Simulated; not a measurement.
# GeH2+ (doublet): the correlation ladder at distance Ge1–H2 = 2.877 Å, aug-cc-pVDZ

How much of the correlation energy of GeH2+ (doublet) does each wave-function method recover here?

Program: an electronic-structure code, Gaussian basis. Level of theory: aug-cc-pVDZ, core rule «outside noble gas», up to 14 orbitals frozen. These are calculated values, not measurements.

Plan: UHF; CCSD(T) on ROHF; CCSD(T) on UHF; BCCD(T) on ROHF; CISD; CCSDT(Q) on ROHF; CCSDT(Q) on UHF; CASSCF and MRCISD+Q, 3 electrons in 3 orbitals; CASSCF and NEVPT2, 3 electrons in 3 orbitals; CASSCF and MRCISD+Q, 5 electrons in 6 orbitals; CASSCF and NEVPT2, 5 electrons in 6 orbitals; Full CI.

20 further runs of the same task are left out: 2 for a known fault of the program, 15 that didn't finish, 3 set aside as unsound or not needed.

## 1. What is computed

The geometry derives from a PBE0/def2-TZVP stationary point (not a proven minimum). One bond is set to the value named and the two fragments are kept rigid. No spin-orbit coupling is included. The filled d shell of Ge may be among the frozen orbitals whatever the setting's name suggests; the logs give the count.

3 atoms, charge 1, spin multiplicity 2.

Atoms are counted from 1 here; the program's logs count them from 0.

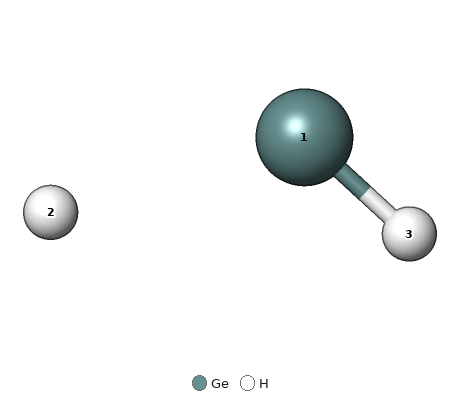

The geometry (germanium teal, hydrogen white); atoms are numbered from 1 in the order of the file.

In the tables R marks a restricted open-shell determinant and U an unrestricted one; 'pair' is the active space of 3 electrons in 3 orbitals; 'valence' is the active space of 5 electrons in 6 orbitals; energies count from the table's Hartree-Fock row.

## 2. UHF

Contents of in.yaml:

```yaml
crystal:
  periodic: [false, false, false]
  atoms:
    - {symbol: Ge, position_ang: [0.000000, -0.029484, 0.015567]}
    - {symbol: H, position_ang: [0.000000, 1.389192, -2.487329]}
    - {symbol: H, position_ang: [0.000000, 0.735636, 1.365429]}
basis:
  gaussian: {orbitals: aug-cc-pVDZ}
total_charge: 1
magnetization: {spin_polarized: true, initial_magnetization: 1}
hamiltonian: {xc: hf}
output: {orbitals: {seedname: orbitals}}
```

The run is started by

```sh
$ dft run in.yaml --threads 1 --pin off --events-out ev --progress --plain --max-ram 2393MiB
```

What it wrote:

```text
Functional definition: HF
  name "HF"
  cite "Fock, Z. Phys. 61, 126 (1930) doi:10.1007/BF01340294"
  parent pbe
  exchange = exact_x
  correlation = 0
576 factors; integrals over basis functions are off by at most 8.1e-4 eV
mean field evaluation 1: about -56492.0226 eV, gradient 7.0e0 eV
mean field evaluation 2: about -56492.0225 eV, gradient 7.0e0 eV
mean field evaluation 4: about -56493.4152 eV, gradient 1.5e0 eV
mean field evaluation 8: about -56493.4900 eV, gradient 1.6e-2 eV
mean field evaluation 16: about -56493.4900 eV, gradient 1.1e-5 eV
mean field evaluation 32: about -56489.5812 eV, gradient 8.2e0 eV
mean field evaluation 64: about -56490.1464 eV, gradient 7.3e0 eV
mean field -56493.48996648 eV, -2076.0974636054 hartree, gradient 1.1e-5 eV, S^2 0.830569; 0 other end points of the search recorded, 0 dependent functions left out
reference -56493.48996648 eV, -2076.0974636054 hartree; 17, 16 occupied and 37, 38 virtual orbitals, 576 factors
Total energy: -56493.48996648 eV, -2076.0974636054 hartree
```

Wall time 5.5 s (1 thread of AMD EPYC, shared host).

From the report: ⟨S²⟩ of the determinant 0.831 (pure doublet: 0.75).

## 3. CCSD(T) on ROHF

Changes to in.yaml since step 2:

```diff
@@ -9,4 +9,4 @@
 total_charge: 1
-magnetization: {spin_polarized: true, initial_magnetization: 1}
-hamiltonian: {xc: hf}
-output: {orbitals: {seedname: orbitals}}
+magnetization: {spin_polarized: false, initial_magnetization: 1}
+correlation: {method: ccsd_t, electrons: outside_noble_gas}
+output: {forces: true}
```

The command is unchanged.

What it wrote:

```text
Functional definition: HF
  name "HF"
  cite "Fock, Z. Phys. 61, 126 (1930) doi:10.1007/BF01340294"
  parent pbe
  exchange = exact_x
  correlation = 0
576 factors; integrals over basis functions are off by at most 8.1e-4 eV
mean field evaluation 1: about -56491.8912 eV, gradient 8.1e0 eV
mean field evaluation 2: about -56491.8911 eV, gradient 8.1e0 eV
mean field evaluation 4: about -56493.4271 eV, gradient 1.7e0 eV
mean field evaluation 8: about -56493.4542 eV, gradient 6.7e-4 eV
mean field evaluation 16: about -56493.4539 eV, gradient 2.0e-1 eV
mean field evaluation 32: about -56489.2472 eV, gradient 9.4e-4 eV
mean field evaluation 64: about -56489.2436 eV, gradient 4.7e-1 eV
mean field -56493.45421755 eV, -2076.0961498564 hartree, gradient 4.7e-7 eV, S^2 0.750000; 1 other end points of the search recorded, 0 dependent functions left out
mean field evaluation 96: about -56493.4900 eV, gradient 1.6e-2 eV
14 core orbitals not correlated: weight in the atoms' cores, before any rotation towards them, 1.000 or more for the frozen orbitals, at most 0.000 for the correlated occupied ones
reference -56493.45421755 eV, -2076.0961498564 hartree; 3, 2 occupied and 37, 38 virtual orbitals, 576 factors
second order -1.54022043 eV of doubles, -0.00317250 eV of singles
cycle   1  -1.93290336 eV  change   -3.9e-1 eV  update   5.9e-2
cycle   2  -2.12973688 eV  change   -2.0e-1 eV  update   2.6e-2
cycle   3  -2.13774753 eV  change   -8.0e-3 eV  update   8.2e-3
cycle   4  -2.14111557 eV  change   -3.4e-3 eV  update   4.8e-3
cycle   5  -2.14190309 eV  change   -7.9e-4 eV  update   3.4e-3
cycle   6  -2.14283750 eV  change   -9.3e-4 eV  update   1.7e-3
cycle   7  -2.14423137 eV  change   -1.4e-3 eV  update   8.9e-4
cycle   8  -2.14411615 eV  change    1.2e-4 eV  update   5.5e-4
cycle   9  -2.14408961 eV  change    2.7e-5 eV  update   3.3e-4
cycle  10  -2.14431287 eV  change   -2.2e-4 eV  update   1.5e-4
cycle  11  -2.14435716 eV  change   -4.4e-5 eV  update   5.0e-5
cycle  12  -2.14433433 eV  change    2.3e-5 eV  update   1.5e-5
cycle  13  -2.14432239 eV  change    1.2e-5 eV  update   5.4e-6
cycle  14  -2.14432500 eV  change   -2.6e-6 eV  update   2.8e-6
perturbative correction -0.03015839 eV, -0.0011083006 hartree
the calculation of the forces begins
Total energy: -56495.62870094 eV, -2076.1760606471 hartree
Atom 0 at     0.000000    -0.029484     0.015567 Å, force     0.000000    -0.403970    -0.689885 eV/Å
Atom 1 at     0.000000     1.389192    -2.487329 Å, force     0.000000    -0.017746     0.131332 eV/Å
Atom 2 at     0.000000     0.735636     1.365429 Å, force    -0.000000     0.421716     0.558552 eV/Å
Dipole moment:     0.000000     0.054086     0.016522 e Å
```

Wall time 14 s (1 thread of AMD EPYC, shared host).

From the report: correlation -2.1745 eV; T1 0.023; largest double amplitude 0.07.

## 4. CCSD(T) on UHF

Changes to in.yaml since step 3:

```diff
@@ -9,3 +9,3 @@
 total_charge: 1
-magnetization: {spin_polarized: false, initial_magnetization: 1}
+magnetization: {spin_polarized: true, initial_magnetization: 1}
 correlation: {method: ccsd_t, electrons: outside_noble_gas}
```

Launched as before.

What it wrote:

```text
Functional definition: HF
  name "HF"
  cite "Fock, Z. Phys. 61, 126 (1930) doi:10.1007/BF01340294"
  parent pbe
  exchange = exact_x
  correlation = 0
576 factors; integrals over basis functions are off by at most 8.1e-4 eV
mean field evaluation 1: about -56492.0226 eV, gradient 7.0e0 eV
mean field evaluation 2: about -56492.0225 eV, gradient 7.0e0 eV
mean field evaluation 4: about -56493.4152 eV, gradient 1.5e0 eV
mean field evaluation 8: about -56493.4900 eV, gradient 1.6e-2 eV
mean field evaluation 16: about -56493.4160 eV, gradient 1.5e0 eV
mean field evaluation 32: about -56493.4341 eV, gradient 4.1e-1 eV
mean field evaluation 64: about -56491.1799 eV, gradient 2.9e-2 eV
mean field evaluation 96: about -56491.0662 eV, gradient 1.5e-3 eV
mean field evaluation 128: about -56491.8569 eV, gradient 4.7e-1 eV
mean field evaluation 160: about -56489.7041 eV, gradient 2.7e0 eV
mean field evaluation 192: about -56489.1124 eV, gradient 5.6e-4 eV
mean field -56493.48996648 eV, -2076.0974636054 hartree, gradient 2.1e-6 eV, S^2 0.830566; 10 other end points of the search recorded, 0 dependent functions left out
determinant -56493.48996648 eV, -2076.0974636054 hartree, with singles and doubles -56495.59994544 eV, -2076.1750039019 hartree
determinant -56491.86811380 eV, -2076.0378616188 hartree, with singles and doubles -56493.41732444 eV, -2076.0947940597 hartree
determinant -56491.30526644 eV, -2076.0171773597 hartree, with singles and doubles -56493.01969510 eV, -2076.0801814510 hartree
determinant -56491.17993099 eV, -2076.0125713667 hartree, with singles and doubles -56492.88835294 eV, -2076.0753547155 hartree
determinant -56491.16220767 eV, -2076.0119200468 hartree, with singles and doubles -56492.83926208 eV, -2076.0735506596 hartree
determinant -56491.06622923 eV, -2076.0083929043 hartree, with singles and doubles -56492.77016247 eV, -2076.0710112957 hartree
14 core orbitals not correlated: weight in the atoms' cores, before any rotation towards them, 1.000 or more for the frozen orbitals, at most 0.000 for the correlated occupied ones
reference -56493.48996648 eV, -2076.0974636054 hartree; 3, 2 occupied and 37, 38 virtual orbitals, 576 factors
second order -1.48002187 eV of doubles, -0.00000000 eV of singles
cycle   1  -2.10330322 eV  change   -4.3e-2 eV  update   1.2e-2
cycle   2  -2.10589647 eV  change   -2.6e-3 eV  update   4.0e-3
cycle   3  -2.10727573 eV  change   -1.4e-3 eV  update   1.7e-3
cycle   4  -2.10764376 eV  change   -3.7e-4 eV  update   9.7e-4
cycle   5  -2.10772976 eV  change   -8.6e-5 eV  update   6.5e-4
cycle   6  -2.10796395 eV  change   -2.3e-4 eV  update   4.3e-4
cycle   7  -2.10817370 eV  change   -2.1e-4 eV  update   2.3e-4
cycle   8  -2.10823703 eV  change   -6.3e-5 eV  update   1.0e-4
cycle   9  -2.10823912 eV  change   -2.1e-6 eV  update   4.9e-5
cycle  10  -2.10822934 eV  change    9.8e-6 eV  update   2.3e-5
cycle  11  -2.10822269 eV  change    6.7e-6 eV  update   9.4e-6
cycle  12  -2.10821858 eV  change    4.1e-6 eV  update   4.1e-6
cycle  13  -2.10821640 eV  change    2.2e-6 eV  update   2.1e-6
cycle  14  -2.10821526 eV  change    1.1e-6 eV  update   1.1e-6
cycle  15  -2.10821466 eV  change    6.0e-7 eV  update   6.2e-7
cycle  16  -2.10821439 eV  change    2.7e-7 eV  update   2.9e-7
cycle  17  -2.10821423 eV  change    1.6e-7 eV  update   1.3e-7
perturbative correction -0.03034670 eV, -0.0011152206 hartree
the calculation of the forces begins
Total energy: -56495.62852741 eV, -2076.1760542699 hartree
Atom 0 at     0.000000    -0.029484     0.015567 Å, force    -0.000000    -0.404086    -0.691522 eV/Å
Atom 1 at     0.000000     1.389192    -2.487329 Å, force    -0.000000    -0.018176     0.132187 eV/Å
Atom 2 at     0.000000     0.735636     1.365429 Å, force     0.000000     0.422262     0.559335 eV/Å
Dipole moment:     0.000000     0.054204     0.016619 e Å
```

Run time: 19 s. Hardware: 1 thread of AMD EPYC, shared host.

From the report: ⟨S²⟩ of the determinant 0.831 (pure doublet: 0.75); correlation -2.1386 eV; T1 0.041; largest double amplitude 0.07.

## 5. BCCD(T) on ROHF

Changes to in.yaml since step 4:

```diff
@@ -9,4 +9,3 @@
 total_charge: 1
-magnetization: {spin_polarized: true, initial_magnetization: 1}
-correlation: {method: ccsd_t, electrons: outside_noble_gas}
-output: {forces: true}
+magnetization: {spin_polarized: false, initial_magnetization: 1}
+correlation: {method: bccd_t, electrons: outside_noble_gas}
```

Same command.

What it wrote:

```text
Functional definition: HF
  name "HF"
  cite "Fock, Z. Phys. 61, 126 (1930) doi:10.1007/BF01340294"
  parent pbe
  exchange = exact_x
  correlation = 0
576 factors; integrals over basis functions are off by at most 8.1e-4 eV
mean field evaluation 1: about -56491.8912 eV, gradient 8.1e0 eV
mean field evaluation 2: about -56491.8911 eV, gradient 8.1e0 eV
mean field evaluation 4: about -56493.4271 eV, gradient 1.7e0 eV
mean field evaluation 8: about -56493.4542 eV, gradient 6.7e-4 eV
mean field evaluation 16: about -56493.4539 eV, gradient 2.0e-1 eV
mean field evaluation 32: about -56489.2472 eV, gradient 9.4e-4 eV
mean field evaluation 64: about -56489.2436 eV, gradient 4.7e-1 eV
mean field -56493.45421755 eV, -2076.0961498564 hartree, gradient 4.7e-7 eV, S^2 0.750000; 1 other end points of the search recorded, 0 dependent functions left out
mean field evaluation 96: about -56493.4900 eV, gradient 1.6e-2 eV
14 core orbitals not correlated: weight in the atoms' cores, before any rotation towards them, 1.000 or more for the frozen orbitals, at most 0.000 for the correlated occupied ones
reference -56493.45421755 eV, -2076.0961498564 hartree; 3, 2 occupied and 37, 38 virtual orbitals, 576 factors
second order -1.54022043 eV of doubles, -0.00317250 eV of singles
cycle   1  -1.93825942 eV  change   -3.9e-1 eV  update   5.9e-2
cycle   2  -2.13295129 eV  change   -1.9e-1 eV  update   2.6e-2
cycle   3  -2.13918725 eV  change   -6.2e-3 eV  update   8.5e-3
cycle   4  -2.14216065 eV  change   -3.0e-3 eV  update   5.1e-3
cycle   5  -2.14222873 eV  change   -6.8e-5 eV  update   3.7e-3
cycle   6  -2.14215357 eV  change    7.5e-5 eV  update   1.8e-3
cycle   7  -2.14343683 eV  change   -1.3e-3 eV  update   8.3e-4
cycle   8  -2.14326242 eV  change    1.7e-4 eV  update   4.9e-4
cycle   9  -2.14326200 eV  change    4.2e-7 eV  update   3.2e-4
cycle  10  -2.14353474 eV  change   -2.7e-4 eV  update   1.7e-4
cycle  11  -2.14360874 eV  change   -7.4e-5 eV  update   6.0e-5
cycle  12  -2.14359226 eV  change    1.6e-5 eV  update   1.8e-5
cycle  13  -2.14358084 eV  change    1.1e-5 eV  update   7.1e-6
cycle  14  -2.14358390 eV  change   -3.1e-6 eV  update   3.9e-6
perturbative correction -0.03094132 eV, -0.0011370725 hartree
Total energy: -56495.62874277 eV, -2076.1760621842 hartree
```

Wall time 9.5 s (1 thread of AMD EPYC, shared host).

From the report: correlation -2.1745 eV; largest double amplitude 0.07.

## 6. CISD

Changes to in.yaml since step 5:

```diff
@@ -10,2 +10,2 @@
 magnetization: {spin_polarized: false, initial_magnetization: 1}
-correlation: {method: bccd_t, electrons: outside_noble_gas}
+correlation: {active_space: {ras: {orbitals: [2, 1, 37], electrons: 5, max_holes: 2, max_particles: 2}, fixed_orbitals: true}}
```

The command is unchanged.

What it wrote:

```text
Functional definition: HF
  name "HF"
  cite "Fock, Z. Phys. 61, 126 (1930) doi:10.1007/BF01340294"
  parent pbe
  exchange = exact_x
  correlation = 0
576 factors; integrals over basis functions are off by at most 8.1e-4 eV
mean field evaluation 1: about -56491.8912 eV, gradient 8.1e0 eV
mean field evaluation 2: about -56491.8911 eV, gradient 8.1e0 eV
mean field evaluation 4: about -56493.4271 eV, gradient 1.7e0 eV
mean field evaluation 8: about -56493.4542 eV, gradient 6.7e-4 eV
mean field -56493.45421755 eV, -2076.0961498564 hartree, gradient 4.7e-7 eV, S^2 0.750000; 1 other end points of the search recorded, 0 dependent functions left out
reference -56493.45421755 eV, -2076.0961498564 hartree; 17, 16 occupied and 37, 38 virtual orbitals, 576 factors
state -56495.54503464 eV, -2076.1729859671 hartree
Total energy: -56495.54503464 eV, -2076.1729859671 hartree
```

Run time: 3.5 s. Hardware: 1 thread of AMD EPYC, shared host.

From the report: 8,934 determinants.

## 7. CCSDT(Q) on ROHF

Changes to in.yaml since step 6:

```diff
@@ -10,2 +10,2 @@
 magnetization: {spin_polarized: false, initial_magnetization: 1}
-correlation: {active_space: {ras: {orbitals: [2, 1, 37], electrons: 5, max_holes: 2, max_particles: 2}, fixed_orbitals: true}}
+correlation: {method: ccsdt_q, electrons: outside_noble_gas}
```

The command is unchanged.

What it wrote:

```text
Functional definition: HF
  name "HF"
  cite "Fock, Z. Phys. 61, 126 (1930) doi:10.1007/BF01340294"
  parent pbe
  exchange = exact_x
  correlation = 0
947 factors; integrals over basis functions are off by at most 2.4e-7 eV
mean field evaluation 1: about -56491.8909 eV, gradient 8.1e0 eV
mean field evaluation 2: about -56491.8911 eV, gradient 8.1e0 eV
mean field evaluation 4: about -56493.4274 eV, gradient 1.7e0 eV
mean field evaluation 8: about -56493.4542 eV, gradient 6.7e-4 eV
mean field evaluation 16: about -56493.4534 eV, gradient 2.0e-1 eV
mean field evaluation 32: about -56489.2472 eV, gradient 9.4e-4 eV
mean field evaluation 64: about -56489.2436 eV, gradient 4.7e-1 eV
mean field -56493.45424694 eV, -2076.0961509364 hartree, gradient 4.7e-7 eV, S^2 0.750000; 1 other end points of the search recorded, 0 dependent functions left out
mean field evaluation 96: about -56493.4900 eV, gradient 1.6e-2 eV
14 core orbitals not correlated: weight in the atoms' cores, before any rotation towards them, 1.000 or more for the frozen orbitals, at most 0.000 for the correlated occupied ones
reference -56493.45424694 eV, -2076.0961509364 hartree; 3, 2 occupied and 37, 38 virtual orbitals, 947 factors
second order -1.54022523 eV of doubles, -0.00317246 eV of singles
cycle   1  -1.93290262 eV  change   -3.9e-1 eV  update   6.1e-2
cycle   2  -2.16608404 eV  change   -2.3e-1 eV  update   2.8e-2
cycle   3  -2.17634377 eV  change   -1.0e-2 eV  update   8.4e-3
cycle   4  -2.17921693 eV  change   -2.9e-3 eV  update   5.3e-3
cycle   5  -2.18005886 eV  change   -8.4e-4 eV  update   4.1e-3
cycle   6  -2.18174426 eV  change   -1.7e-3 eV  update   2.5e-3
cycle   7  -2.18399317 eV  change   -2.2e-3 eV  update   1.5e-3
cycle   8  -2.18469407 eV  change   -7.0e-4 eV  update   1.1e-3
cycle   9  -2.18464289 eV  change    5.1e-5 eV  update   6.2e-4
cycle  10  -2.18513880 eV  change   -5.0e-4 eV  update   2.9e-4
cycle  11  -2.18522077 eV  change   -8.2e-5 eV  update   1.3e-4
cycle  12  -2.18519660 eV  change    2.4e-5 eV  update   5.0e-5
cycle  13  -2.18514113 eV  change    5.5e-5 eV  update   2.0e-5
cycle  14  -2.18513094 eV  change    1.0e-5 eV  update   7.1e-6
cycle  15  -2.18513278 eV  change   -1.8e-6 eV  update   3.8e-6
cycle  16  -2.18513547 eV  change   -2.7e-6 eV  update   2.2e-6
cycle  17  -2.18513647 eV  change   -1.0e-6 eV  update   1.3e-6
cycle  18  -2.18513591 eV  change    5.6e-7 eV  update   8.3e-7
cycle  19  -2.18513534 eV  change    5.7e-7 eV  update   5.6e-7
cycle  20  -2.18513521 eV  change    1.3e-7 eV  update   4.0e-7
perturbative correction -0.00104173 eV, -0.0000382829 hartree
Total energy: -56495.64042388 eV, -2076.1764914572 hartree
```

Run time: 28 s. Hardware: 1 thread of AMD EPYC, shared host.

From the report: correlation -2.1862 eV; T1 0.024; largest double amplitude 0.07.

## 8. CCSDT(Q) on UHF

Changes to in.yaml since step 7:

```diff
@@ -9,3 +9,3 @@
 total_charge: 1
-magnetization: {spin_polarized: false, initial_magnetization: 1}
+magnetization: {spin_polarized: true, initial_magnetization: 1}
 correlation: {method: ccsdt_q, electrons: outside_noble_gas}
```

The command is unchanged.

What it wrote:

```text
Functional definition: HF
  name "HF"
  cite "Fock, Z. Phys. 61, 126 (1930) doi:10.1007/BF01340294"
  parent pbe
  exchange = exact_x
  correlation = 0
947 factors; integrals over basis functions are off by at most 2.4e-7 eV
mean field evaluation 1: about -56492.0223 eV, gradient 7.0e0 eV
mean field evaluation 2: about -56492.0225 eV, gradient 7.0e0 eV
mean field evaluation 4: about -56493.4152 eV, gradient 1.5e0 eV
mean field evaluation 8: about -56493.4900 eV, gradient 1.6e-2 eV
mean field evaluation 16: about -56493.4155 eV, gradient 1.5e0 eV
mean field evaluation 32: about -56493.4341 eV, gradient 4.1e-1 eV
mean field evaluation 64: about -56491.1800 eV, gradient 2.9e-2 eV
mean field evaluation 96: about -56491.0663 eV, gradient 1.5e-3 eV
mean field evaluation 128: about -56491.8570 eV, gradient 4.7e-1 eV
mean field evaluation 160: about -56489.7041 eV, gradient 2.7e0 eV
mean field evaluation 192: about -56491.8678 eV, gradient 6.0e-3 eV
mean field -56493.48999527 eV, -2076.0974646633 hartree, gradient 2.0e-6 eV, S^2 0.830565; 10 other end points of the search recorded, 0 dependent functions left out
determinant -56493.48999527 eV, -2076.0974646633 hartree, with singles and doubles -56495.59997773 eV, -2076.1750050885 hartree
determinant -56491.86814223 eV, -2076.0378626636 hartree, with singles and doubles -56493.41735434 eV, -2076.0947951585 hartree
determinant -56491.30529851 eV, -2076.0171785384 hartree, with singles and doubles -56493.01972971 eV, -2076.0801827226 hartree
determinant -56491.17996229 eV, -2076.0125725172 hartree, with singles and doubles -56492.88837491 eV, -2076.0753555230 hartree
determinant -56491.16223939 eV, -2076.0119212126 hartree, with singles and doubles -56492.83929200 eV, -2076.0735517592 hartree
determinant -56491.06626178 eV, -2076.0083941004 hartree, with singles and doubles -56492.77019342 eV, -2076.0710124333 hartree
14 core orbitals not correlated: weight in the atoms' cores, before any rotation towards them, 1.000 or more for the frozen orbitals, at most 0.000 for the correlated occupied ones
reference -56493.48999527 eV, -2076.0974646633 hartree; 3, 2 occupied and 37, 38 virtual orbitals, 947 factors
second order -1.48002729 eV of doubles, -0.00000000 eV of singles
cycle   1  -1.85820042 eV  change   -3.8e-1 eV  update   6.2e-2
cycle   2  -2.09731328 eV  change   -2.4e-1 eV  update   3.4e-2
cycle   3  -2.12967727 eV  change   -3.2e-2 eV  update   1.7e-2
cycle   4  -2.14194134 eV  change   -1.2e-2 eV  update   9.2e-3
cycle   5  -2.14475929 eV  change   -2.8e-3 eV  update   4.9e-3
cycle   6  -2.14619390 eV  change   -1.4e-3 eV  update   2.2e-3
cycle   7  -2.14790871 eV  change   -1.7e-3 eV  update   1.5e-3
cycle   8  -2.14816245 eV  change   -2.5e-4 eV  update   1.2e-3
cycle   9  -2.14812988 eV  change    3.3e-5 eV  update   8.6e-4
cycle  10  -2.14905972 eV  change   -9.3e-4 eV  update   4.6e-4
cycle  11  -2.14918408 eV  change   -1.2e-4 eV  update   2.0e-4
cycle  12  -2.14914188 eV  change    4.2e-5 eV  update   8.0e-5
cycle  13  -2.14905899 eV  change    8.3e-5 eV  update   3.5e-5
cycle  14  -2.14904673 eV  change    1.2e-5 eV  update   1.7e-5
cycle  15  -2.14905673 eV  change   -1.0e-5 eV  update   9.8e-6
cycle  16  -2.14906248 eV  change   -5.7e-6 eV  update   4.8e-6
cycle  17  -2.14906334 eV  change   -8.7e-7 eV  update   2.5e-6
cycle  18  -2.14906153 eV  change    1.8e-6 eV  update   1.4e-6
cycle  19  -2.14906025 eV  change    1.3e-6 eV  update   9.0e-7
cycle  20  -2.14906000 eV  change    2.4e-7 eV  update   5.3e-7
cycle  21  -2.14905990 eV  change    1.0e-7 eV  update   3.6e-7
cycle  22  -2.14905981 eV  change    8.9e-8 eV  update   2.9e-7
perturbative correction -0.00099851 eV, -0.0000366945 hartree
Total energy: -56495.64005359 eV, -2076.1764778491 hartree
```

Run time: 35 s. Hardware: 1 thread of AMD EPYC, shared host.

From the report: ⟨S²⟩ of the determinant 0.831 (pure doublet: 0.75); correlation -2.1501 eV; T1 0.041; largest double amplitude 0.07.

(Part 1 of 2 ends here.)
